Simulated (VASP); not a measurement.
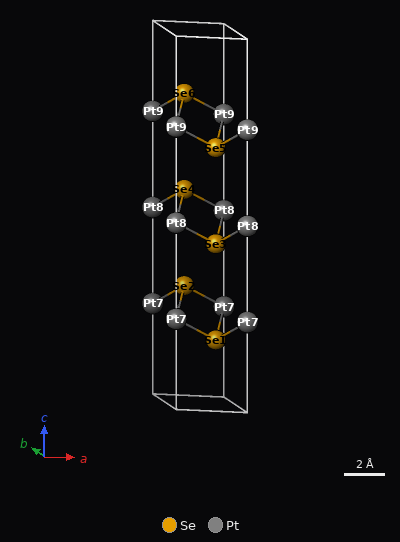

Figure 1. The starting structure (ball-and-stick view of the cell of the calculation, with the vacuum cut short, seen slightly off an axis; atoms are numbered from 1 in the order of the input). An atom can appear more than once, as a periodic image. Near neighbours in the periodic cell (some may lie outside the picture): Se has 3 Pt at 2.49 Å; Pt has 6 Se at 2.49 Å.

**Geometry relaxation of PtSe2 (part 1 of 5)**

PtSe2 (slab, 9 atoms in the cell), computed with Kohn-Sham DFT of a periodic cell, LDA, VASP PAW LDA potentials, recommended, no spin polarisation (VASP 6.6.1).

The structure derives from an entry of the Crystallography Open Database.

## OSZICAR
```
N       E                     dE             d eps       ncg     rms          rms(c)
DAV:   1     0.518403445677E+03    0.51840E+03   -0.28843E+04   936   0.155E+03
DAV:   2    -0.184956624937E+01   -0.52025E+03   -0.50332E+03  1271   0.270E+02
DAV:   3    -0.516284953353E+02   -0.49779E+02   -0.48354E+02  1121   0.868E+01
DAV:   4    -0.535120447362E+02   -0.18835E+01   -0.18497E+01  1220   0.168E+01
DAV:   5    -0.535576313074E+02   -0.45587E-01   -0.45308E-01  1140   0.262E+00    0.228E+01
DAV:   6    -0.515374884299E+02    0.20201E+01   -0.13770E+01   971   0.258E+01    0.133E+01
DAV:   7    -0.511515112396E+02    0.38598E+00   -0.46816E+00   943   0.159E+01    0.541E+00
DAV:   8    -0.509294998736E+02    0.22201E+00   -0.41956E-01  1020   0.488E+00    0.131E+00
DAV:   9    -0.509101517063E+02    0.19348E-01   -0.13193E-01   985   0.224E+00    0.362E-01
DAV:  10    -0.509108264033E+02   -0.67470E-03   -0.10180E-02  1093   0.496E-01    0.308E-01
DAV:  11    -0.509109389374E+02   -0.11253E-03   -0.57019E-04  1111   0.129E-01    0.213E-01
DAV:  12    -0.509107314713E+02    0.20747E-03   -0.12946E-03  1008   0.249E-01    0.911E-02
DAV:  13    -0.509107216693E+02    0.98020E-05   -0.16693E-04   985   0.753E-02    0.863E-02
DAV:  14    -0.509106944283E+02    0.27241E-04   -0.34187E-05  1006   0.231E-02    0.600E-02
DAV:  15    -0.509106834438E+02    0.10985E-04   -0.41071E-05   957   0.228E-02    0.240E-02
DAV:  16    -0.509106886473E+02   -0.52035E-05   -0.16535E-06   671   0.595E-03    0.137E-02
DAV:  17    -0.509106976872E+02   -0.90399E-05   -0.54088E-06   927   0.785E-03    0.194E-03
DAV:  18    -0.509107055803E+02   -0.78931E-05   -0.12373E-06   585   0.412E-03    0.583E-03
DAV:  19    -0.509107084385E+02   -0.28582E-05   -0.27365E-07   468   0.219E-03    0.214E-03
DAV:  20    -0.509107154525E+02   -0.70140E-05   -0.13147E-06   622   0.361E-03    0.269E-03
DAV:  21    -0.509107166454E+02   -0.11928E-05   -0.26477E-07   468   0.229E-03    0.725E-04
DAV:  22    -0.509107167794E+02   -0.13404E-06   -0.34587E-08   468   0.645E-04
   1 F= -.50910717E+02 E0= -.50910717E+02  d E =-.509107E+02
       N       E                     dE             d eps       ncg     rms          rms(c)
DAV:   1    -0.509439738730E+02   -0.33257E-01   -0.18698E+00   936   0.648E+00    0.105E+00
DAV:   2    -0.509237201718E+02    0.20254E-01   -0.11220E-01   957   0.232E+00    0.466E-01
DAV:   3    -0.509201360343E+02    0.35841E-02   -0.86270E-03  1071   0.632E-01    0.207E-01
DAV:   4    -0.509192154428E+02    0.92059E-03   -0.53920E-03   985   0.293E-01    0.962E-02
DAV:   5    -0.509192190108E+02   -0.35680E-05   -0.26516E-04  1156   0.981E-02    0.646E-02
DAV:   6    -0.509192182456E+02    0.76516E-06   -0.95408E-05  1058   0.648E-02    0.170E-02
DAV:   7    -0.509192167298E+02    0.15158E-05   -0.29497E-05  1087   0.425E-02    0.766E-03
DAV:   8    -0.509192162801E+02    0.44971E-06   -0.33789E-06   696   0.134E-02
   2 F= -.50919216E+02 E0= -.50919216E+02  d E =-.849950E-02
       N       E                     dE             d eps       ncg     rms          rms(c)
DAV:   1    -0.509200487459E+02   -0.83202E-03   -0.51302E-02   936   0.107E+00    0.173E-01
DAV:   2    -0.509194931146E+02    0.55563E-03   -0.30400E-03   957   0.383E-01    0.785E-02
DAV:   3    -0.509193951589E+02    0.97956E-04   -0.23255E-04  1071   0.103E-01    0.354E-02
DAV:   4    -0.509193691351E+02    0.26024E-04   -0.15225E-04   978   0.488E-02    0.160E-02
DAV:   5    -0.509193693305E+02   -0.19535E-06   -0.72888E-06  1108   0.161E-02
   3 F= -.50919369E+02 E0= -.50919369E+02  d E =-.865255E-02
       N       E                     dE             d eps       ncg     rms          rms(c)
DAV:   1    -0.509223489287E+02   -0.29798E-02   -0.72608E-01   936   0.345E+00    0.373E-01
DAV:   2    -0.509248227842E+02   -0.24739E-02   -0.30156E-02  1045   0.709E-01    0.185E-01
DAV:   3    -0.509247496127E+02    0.73171E-04   -0.73593E-04  1065   0.160E-01    0.106E-01
DAV:   4    -0.509247323103E+02    0.17302E-04   -0.22993E-04  1013   0.954E-02    0.456E-02
DAV:   5    -0.509247190864E+02    0.13224E-04   -0.64734E-05  1097   0.565E-02    0.107E-02
DAV:   6    -0.509247183457E+02    0.74075E-06   -0.12485E-05  1029   0.248E-02    0.709E-03
DAV:   7    -0.509247176983E+02    0.64742E-06   -0.33540E-06   764   0.101E-02
   4 F= -.50924718E+02 E0= -.50924718E+02  d E =-.534837E-02
       N       E                     dE             d eps       ncg     rms          rms(c)
DAV:   1    -0.509248217726E+02   -0.10343E-03   -0.95992E-02   936   0.126E+00    0.138E-01
DAV:   2    -0.509251492599E+02   -0.32749E-03   -0.39987E-03  1045   0.258E-01    0.663E-02
DAV:   3    -0.509251398157E+02    0.94442E-05   -0.99991E-05  1065   0.589E-02    0.382E-02
DAV:   4    -0.509251375419E+02    0.22737E-05   -0.31933E-05  1035   0.357E-02    0.165E-02
DAV:   5    -0.509251358862E+02    0.16557E-05   -0.99442E-06  1073   0.228E-02    0.422E-03
DAV:   6    -0.509251357541E+02    0.13210E-06   -0.17654E-06   476   0.991E-03
   5 F= -.50925136E+02 E0= -.50925136E+02  d E =-.576642E-02
       N       E                     dE             d eps       ncg     rms          rms(c)
DAV:   1    -0.509283642944E+02   -0.32284E-02   -0.19286E-01   936   0.203E+00    0.297E-01
DAV:   2    -0.509274709759E+02    0.89332E-03   -0.12855E-02  1015   0.655E-01    0.125E-01
DAV:   3    -0.509272473702E+02    0.22361E-03   -0.62050E-04  1020   0.161E-01    0.624E-02
DAV:   4    -0.509271780695E+02    0.69301E-04   -0.32052E-04  1049   0.860E-02    0.334E-02
DAV:   5    -0.509271740998E+02    0.39697E-05   -0.47414E-05  1092   0.482E-02    0.184E-02
DAV:   6    -0.509271741442E+02   -0.44396E-07   -0.13655E-05  1103   0.280E-02    0.103E-02
DAV:   7    -0.509271741184E+02    0.25789E-07   -0.35825E-06   772   0.129E-02
   6 F= -.50927174E+02 E0= -.50927174E+02  d E =-.203836E-02
       N       E                     dE             d eps       ncg     rms          rms(c)
DAV:   1    -0.509275940968E+02   -0.41995E-03   -0.36692E-02   936   0.885E-01    0.130E-01
DAV:   2    -0.509274232654E+02    0.17083E-03   -0.24429E-03  1015   0.287E-01    0.552E-02
DAV:   3    -0.509273811005E+02    0.42165E-04   -0.11783E-04  1020   0.700E-02    0.275E-02
DAV:   4    -0.509273679496E+02    0.13151E-04   -0.61383E-05  1049   0.371E-02    0.147E-02
DAV:   5    -0.509273672355E+02    0.71415E-06   -0.85598E-06  1030   0.206E-02
   7 F= -.50927367E+02 E0= -.50927367E+02  d E =-.223148E-02
       N       E                     dE             d eps       ncg     rms          rms(c)
DAV:   1    -0.509278038200E+02   -0.43587E-03   -0.77439E-02   936   0.110E+00    0.690E-02
DAV:   2    -0.509279600291E+02   -0.15621E-03   -0.17124E-03  1022   0.198E-01    0.414E-02
DAV:   3    -0.509279528526E+02    0.71765E-05   -0.38066E-05  1043   0.391E-02    0.249E-02
DAV:   4    -0.509279489512E+02    0.39015E-05   -0.23448E-05  1049   0.285E-02    0.135E-02
DAV:   5    -0.509279477813E+02    0.11698E-05   -0.91415E-06  1010   0.224E-02    0.438E-03
DAV:   6    -0.509279476993E+02    0.82030E-07   -0.14203E-06   468   0.735E-03
   8 F= -.50927948E+02 E0= -.50927948E+02  d E =-.580464E-03
       N       E                     dE             d eps       ncg     rms          rms(c)
DAV:   1    -0.509281549268E+02   -0.20715E-03   -0.69545E-01   936   0.331E+00    0.208E-01
DAV:   2    -0.509295506079E+02   -0.13957E-02   -0.15382E-02  1022   0.596E-01    0.124E-01
DAV:   3    -0.509294826525E+02    0.67955E-04   -0.36965E-04  1027   0.125E-01    0.742E-02
DAV:   4    -0.509294493351E+02    0.33317E-04   -0.20644E-04  1049   0.876E-02    0.418E-02
DAV:   5    -0.509294366187E+02    0.12716E-04   -0.97064E-05  1083   0.709E-02    0.128E-02
DAV:   6    -0.509294358254E+02    0.79330E-06   -0.15790E-05  1014   0.232E-02    0.933E-03
DAV:   7    -0.509294346113E+02    0.12141E-05   -0.69922E-06   936   0.104E-02    0.307E-03
DAV:   8    -0.509294345818E+02    0.29454E-07   -0.51035E-07   468   0.487E-03
   9 F= -.50929435E+02 E0= -.50929435E+02  d E =-.206735E-02
       N       E                     dE             d eps       ncg     rms          rms(c)
DAV:   1    -0.509261455525E+02    0.32891E-02   -0.27821E+00   936   0.660E+00    0.411E-01
DAV:   2    -0.509317280615E+02   -0.55825E-02   -0.61646E-02  1029   0.119E+00    0.246E-01
DAV:   3    -0.509314534172E+02    0.27464E-03   -0.15037E-03  1042   0.251E-01    0.148E-01
DAV:   4    -0.509313265536E+02    0.12686E-03   -0.83880E-04  1056   0.177E-01    0.844E-02
DAV:   5    -0.509312697786E+02    0.56775E-04   -0.41303E-04  1082   0.144E-01    0.256E-02
DAV:   6    -0.509312667515E+02    0.30271E-05   -0.67025E-05   999   0.466E-02    0.185E-02
DAV:   7    -0.509312617737E+02    0.49778E-05   -0.26961E-05   958   0.203E-02    0.631E-03
DAV:   8    -0.509312616380E+02    0.13567E-06   -0.24728E-06   563   0.983E-03
  10 F= -.50931262E+02 E0= -.50931262E+02  d E =-.389440E-02
       N       E                     dE             d eps       ncg     rms          rms(c)
DAV:   1    -0.509097279779E+02    0.21534E-01   -0.11126E+01   936   0.131E+01    0.812E-01
DAV:   2    -0.509321291276E+02   -0.22401E-01   -0.24807E-01  1029   0.237E+00    0.485E-01
DAV:   3    -0.509310321140E+02    0.10970E-02   -0.60701E-03  1050   0.494E-01    0.292E-01
DAV:   4    -0.509305746005E+02    0.45751E-03   -0.35084E-03  1079   0.360E-01    0.169E-01
DAV:   5    -0.509303132357E+02    0.26136E-03   -0.17953E-03  1098   0.291E-01    0.508E-02
DAV:   6    -0.509303010346E+02    0.12201E-04   -0.28737E-04   999   0.936E-02    0.358E-02
DAV:   7    -0.509302808601E+02    0.20175E-04   -0.10464E-04   958   0.398E-02    0.132E-02
DAV:   8    -0.509302800065E+02    0.85355E-06   -0.12937E-05  1059   0.201E-02    0.629E-03
DAV:   9    -0.509302803224E+02   -0.31585E-06   -0.25963E-06   596   0.714E-03
  11 F= -.50930280E+02 E0= -.50930280E+02  d E =-.291309E-02
       N       E                     dE             d eps       ncg     rms          rms(c)
DAV:   1    -0.509226110858E+02    0.76689E-02   -0.49577E+00   936   0.872E+00    0.574E-01
DAV:   2    -0.509324946978E+02   -0.98836E-02   -0.10829E-01  1030   0.157E+00    0.340E-01
DAV:   3    -0.509319779882E+02    0.51671E-03   -0.26170E-03  1027   0.336E-01    0.207E-01
DAV:   4    -0.509317570896E+02    0.22090E-03   -0.15472E-03  1049   0.238E-01    0.118E-01
DAV:   5    -0.509316399702E+02    0.11712E-03   -0.77789E-04  1082   0.199E-01    0.358E-02
DAV:   6    -0.509316369219E+02    0.30483E-05   -0.12734E-04   985   0.623E-02    0.256E-02
DAV:   7    -0.509316276688E+02    0.92531E-05   -0.48328E-05   958   0.274E-02    0.865E-03
DAV:   8    -0.509316272481E+02    0.42073E-06   -0.51980E-06   925   0.135E-02
  12 F= -.50931627E+02 E0= -.50931627E+02  d E =-.426001E-02
       N       E                     dE             d eps       ncg     rms          rms(c)
DAV:   1    -0.509319418002E+02   -0.31413E-03   -0.28866E-02   936   0.669E-01    0.462E-02
DAV:   2    -0.509319923683E+02   -0.50568E-04   -0.68241E-04  1000   0.128E-01    0.254E-02
DAV:   3    -0.509319886462E+02    0.37221E-05   -0.19196E-05  1022   0.267E-02    0.152E-02
DAV:   4    -0.509319869590E+02    0.16872E-05   -0.76884E-06   978   0.148E-02    0.813E-03
DAV:   5    -0.509319865691E+02    0.38989E-06   -0.30053E-06   639   0.116E-02
  13 F= -.50931987E+02 E0= -.50931986E+02  d E =-.359321E-03
       N       E                     dE             d eps       ncg     rms          rms(c)
DAV:   1    -0.509326370512E+02   -0.65009E-03   -0.26024E-01   936   0.201E+00    0.139E-01
DAV:   2    -0.509330889986E+02   -0.45195E-03   -0.61142E-03   993   0.385E-01    0.768E-02
DAV:   3    -0.509330565732E+02    0.32425E-04   -0.17309E-04  1036   0.800E-02    0.459E-02
DAV:   4    -0.509330394309E+02    0.17142E-04   -0.68979E-05  1006   0.436E-02    0.246E-02
DAV:   5    -0.509330364001E+02    0.30308E-05   -0.28686E-05  1055   0.338E-02    0.927E-03
DAV:   6    -0.509330361714E+02    0.22870E-06   -0.48261E-06   938   0.151E-02
  14 F= -.50933036E+02 E0= -.50933036E+02  d E =-.140892E-02
       N       E                     dE             d eps       ncg     rms          rms(c)
DAV:   1    -0.509334255493E+02   -0.38915E-03   -0.10411E+00   936   0.402E+00    0.278E-01
DAV:   2    -0.509352261147E+02   -0.18006E-02   -0.24367E-02   993   0.769E-01    0.154E-01
DAV:   3    -0.509350926541E+02    0.13346E-03   -0.69031E-04  1036   0.160E-01    0.916E-02
DAV:   4    -0.509350201372E+02    0.72517E-04   -0.28657E-04  1006   0.880E-02    0.485E-02
DAV:   5    -0.509350084938E+02    0.11643E-04   -0.11289E-04  1055   0.670E-02    0.185E-02
DAV:   6    -0.509350073040E+02    0.11898E-05   -0.19021E-05  1027   0.299E-02    0.113E-02
DAV:   7    -0.509350062307E+02    0.10733E-05   -0.79603E-06   936   0.123E-02    0.274E-03
DAV:   8    -0.509350061918E+02    0.38874E-07   -0.54520E-07   468   0.472E-03
  15 F= -.50935006E+02 E0= -.50935006E+02  d E =-.337894E-02
       N       E                     dE             d eps       ncg     rms          rms(c)
DAV:   1    -0.509321151039E+02    0.28911E-02   -0.41695E+00   936   0.805E+00    0.553E-01
DAV:   2    -0.509393181848E+02   -0.72031E-02   -0.97110E-02   993   0.154E+00    0.309E-01
DAV:   3    -0.509387777075E+02    0.54048E-03   -0.27600E-03  1036   0.320E-01    0.184E-01
DAV:   4    -0.509384783085E+02    0.29940E-03   -0.11707E-03   999   0.177E-01    0.968E-02
DAV:   5    -0.509384327855E+02    0.45523E-04   -0.44659E-04  1055   0.133E-01    0.370E-02
DAV:   6    -0.509384276992E+02    0.50863E-05   -0.73919E-05  1027   0.590E-02    0.230E-02
DAV:   7    -0.509384232711E+02    0.44281E-05   -0.32318E-05   936   0.246E-02    0.554E-03
DAV:   8    -0.509384231210E+02    0.15005E-06   -0.22748E-06   589   0.951E-03
  16 F= -.50938423E+02 E0= -.50938421E+02  d E =-.679587E-02
       N       E                     dE             d eps       ncg     rms          rms(c)
DAV:   1    -0.509179323005E+02    0.20491E-01   -0.16713E+01   936   0.161E+01    0.110E+00
DAV:   2    -0.509469044813E+02   -0.28972E-01   -0.38696E-01   993   0.308E+00    0.628E-01
DAV:   3    -0.509446412622E+02    0.22632E-02   -0.11097E-02  1036   0.645E-01    0.373E-01
DAV:   4    -0.509433729058E+02    0.12684E-02   -0.48879E-03   999   0.355E-01    0.195E-01
DAV:   5    -0.509431956400E+02    0.17727E-03   -0.17663E-03  1055   0.259E-01    0.746E-02
DAV:   6    -0.509431747984E+02    0.20842E-04   -0.28584E-04  1027   0.116E-01    0.478E-02
DAV:   7    -0.509431557314E+02    0.19067E-04   -0.13404E-04   936   0.495E-02    0.114E-02
DAV:   8    -0.509431551425E+02    0.58890E-06   -0.10319E-05  1083   0.193E-02    0.475E-03
DAV:   9    -0.509431551316E+02    0.10916E-07   -0.49732E-07   468   0.404E-03
  17 F= -.50943155E+02 E0= -.50943129E+02  d E =-.115279E-01
       N       E                     dE             d eps       ncg     rms          rms(c)
DAV:   1    -0.508427013501E+02    0.10045E+00   -0.67258E+01   936   0.326E+01    0.224E+00
DAV:   2    -0.509608353318E+02   -0.11813E+00   -0.15586E+00   978   0.621E+00    0.132E+00
DAV:   3    -0.509503870411E+02    0.10448E-01   -0.48027E-02  1021   0.138E+00    0.778E-01
DAV:   4    -0.509451559654E+02    0.52311E-02   -0.19157E-02  1014   0.706E-01    0.442E-01
DAV:   5    -0.509441392786E+02    0.10167E-02   -0.89591E-03  1042   0.535E-01    0.158E-01
DAV:   6    -0.509440392609E+02    0.10002E-03   -0.13553E-03  1050   0.249E-01    0.106E-01
DAV:   7    -0.509439505572E+02    0.88704E-04   -0.63578E-04   943   0.105E-01    0.287E-02
DAV:   8    -0.509439453320E+02    0.52252E-05   -0.48513E-05  1052   0.422E-02    0.113E-02
DAV:   9    -0.509439455637E+02   -0.23176E-06   -0.50802E-06   914   0.103E-02
  18 F= -.50943946E+02 E0= -.50943645E+02  d E =-.123183E-01
       N       E                     dE             d eps       ncg     rms          rms(c)
DAV:   1    -0.509247378003E+02    0.19208E-01   -0.13423E+01   936   0.144E+01    0.103E+00
DAV:   2    -0.509478782178E+02   -0.23140E-01   -0.32703E-01  1007   0.282E+00    0.543E-01
DAV:   3    -0.509460214840E+02    0.18567E-02   -0.10722E-02  1014   0.659E-01    0.331E-01
DAV:   4    -0.509453630072E+02    0.65848E-03   -0.29923E-03  1059   0.327E-01    0.204E-01
DAV:   5    -0.509450752871E+02    0.28772E-03   -0.22858E-03  1051   0.299E-01    0.778E-02
DAV:   6    -0.509450448896E+02    0.30397E-04   -0.43935E-04  1058   0.146E-01    0.394E-02
DAV:   7    -0.509450319426E+02    0.12947E-04   -0.11762E-04   950   0.467E-02    0.122E-02
DAV:   8    -0.509450315392E+02    0.40336E-06   -0.78178E-06  1106   0.173E-02
  19 F= -.50945032E+02 E0= -.50944879E+02  d E =-.134043E-01
       N       E                     dE             d eps       ncg     rms          rms(c)
DAV:   1    -0.509454764639E+02   -0.44452E-03   -0.79800E-02   936   0.111E+00    0.694E-02
DAV:   2    -0.509456398144E+02   -0.16335E-03   -0.17463E-03   992   0.195E-01    0.398E-02
DAV:   3    -0.509456335385E+02    0.62759E-05   -0.36507E-05  1014   0.346E-02    0.252E-02
DAV:   4    -0.509456298582E+02    0.36803E-05   -0.22358E-05  1058   0.244E-02    0.117E-02
DAV:   5    -0.509456288958E+02    0.96239E-06   -0.80645E-06  1008   0.200E-02
  20 F= -.50945629E+02 E0= -.50945466E+02  d E =-.597357E-03
       N       E                     dE             d eps       ncg     rms          rms(c)
DAV:   1    -0.509459954633E+02   -0.36561E-03   -0.71889E-01   936   0.332E+00    0.209E-01
DAV:   2    -0.509474695367E+02   -0.14741E-02   -0.15744E-02   992   0.585E-01    0.120E-01
DAV:   3    -0.509474141191E+02    0.55418E-04   -0.33030E-04  1014   0.103E-01    0.752E-02
DAV:   4    -0.509473811777E+02    0.32941E-04   -0.20478E-04  1058   0.738E-02    0.348E-02
DAV:   5    -0.509473725310E+02    0.86467E-05   -0.71261E-05  1104   0.594E-02    0.137E-02
DAV:   6    -0.509473716342E+02    0.89680E-06   -0.10101E-05  1029   0.199E-02    0.880E-03
DAV:   7    -0.509473708639E+02    0.77030E-06   -0.84356E-06   944   0.111E-02
  21 F= -.50947371E+02 E0= -.50947178E+02  d E =-.233932E-02
       N       E                     dE             d eps       ncg     rms          rms(c)
DAV:   1    -0.509451818493E+02    0.21898E-02   -0.28766E+00   936   0.664E+00    0.423E-01
DAV:   2    -0.509510437197E+02   -0.58619E-02   -0.62589E-02   999   0.117E+00    0.239E-01
DAV:   3    -0.509508122202E+02    0.23150E-03   -0.13125E-03  1014   0.206E-01    0.149E-01
DAV:   4    -0.509506784615E+02    0.13376E-03   -0.85264E-04  1058   0.150E-01    0.684E-02
DAV:   5    -0.509506424640E+02    0.35997E-04   -0.28689E-04  1104   0.119E-01    0.271E-02
DAV:   6    -0.509506387843E+02    0.36798E-05   -0.39780E-05  1029   0.393E-02    0.175E-02
DAV:   7    -0.509506357563E+02    0.30279E-05   -0.33215E-05   958   0.219E-02    0.511E-03
DAV:   8    -0.509506350832E+02    0.67315E-06   -0.20664E-06   539   0.907E-03
  22 F= -.50950635E+02 E0= -.50950379E+02  d E =-.560354E-02
       N       E                     dE             d eps       ncg     rms          rms(c)
DAV:   1    -0.509344388021E+02    0.16197E-01   -0.11517E+01   936   0.133E+01    0.859E-01
DAV:   2    -0.509578450295E+02   -0.23406E-01   -0.25012E-01   999   0.234E+00    0.480E-01
DAV:   3    -0.509569139577E+02    0.93107E-03   -0.52581E-03  1014   0.412E-01    0.299E-01
DAV:   4    -0.509563799158E+02    0.53404E-03   -0.35110E-03  1058   0.305E-01    0.135E-01
DAV:   5    -0.509562323569E+02    0.14756E-03   -0.11260E-03  1111   0.238E-01    0.538E-02
DAV:   6    -0.509562182260E+02    0.14131E-04   -0.15243E-04  1036   0.769E-02    0.345E-02
DAV:   7    -0.509562063522E+02    0.11874E-04   -0.12775E-04   958   0.429E-02    0.101E-02
DAV:   8    -0.509562036685E+02    0.26837E-05   -0.92007E-06  1067   0.185E-02    0.514E-03
```

The LDA cell relaxation behind this (9 atoms in its input) took 27 min (wall time) on 4 MPI ranks of Intel Xeon Platinum 8259CL (Skylake/Cascade Lake). Launch command: `mpirun -np 4 vasp_std > vasp.out`. The host was shared with other jobs.
